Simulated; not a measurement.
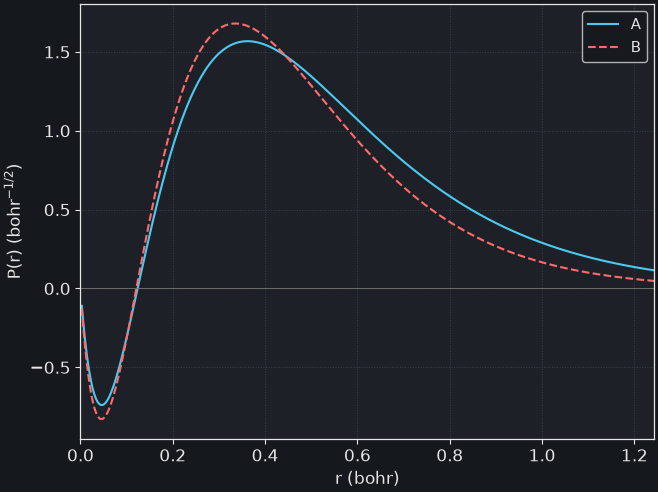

Two charge states of chlorine were computed: Cl in [Ne] 3s1 3p6 (high spin); Cl¹¹⁺ in 1s1 2s2 2p3 (high spin). Computed with the in-house radial solver: scalar-relativistic Kohn-Sham, PBE, spin-polarised, spherical densities, finite nucleus.

The plot shows P(r) = r R(r) of the 2s down orbital in both runs (large components where relativistic).

**Which curve belongs to which run?**

A is Cl in [Ne] 3s1 3p6 (high spin) (⟨r⟩ = 0.444 bohr, eigenvalue −253.9 eV); B is Cl¹¹⁺ in 1s1 2s2 2p3 (high spin) (⟨r⟩ = 0.397 bohr, eigenvalue −606.8 eV). Fewer electrons screen less, so the orbital shrinks.

Run times: of two timed runs behind this, the shorter took 0.2 s of wall time and the longer 0.57 s, on one thread (processor not recorded).
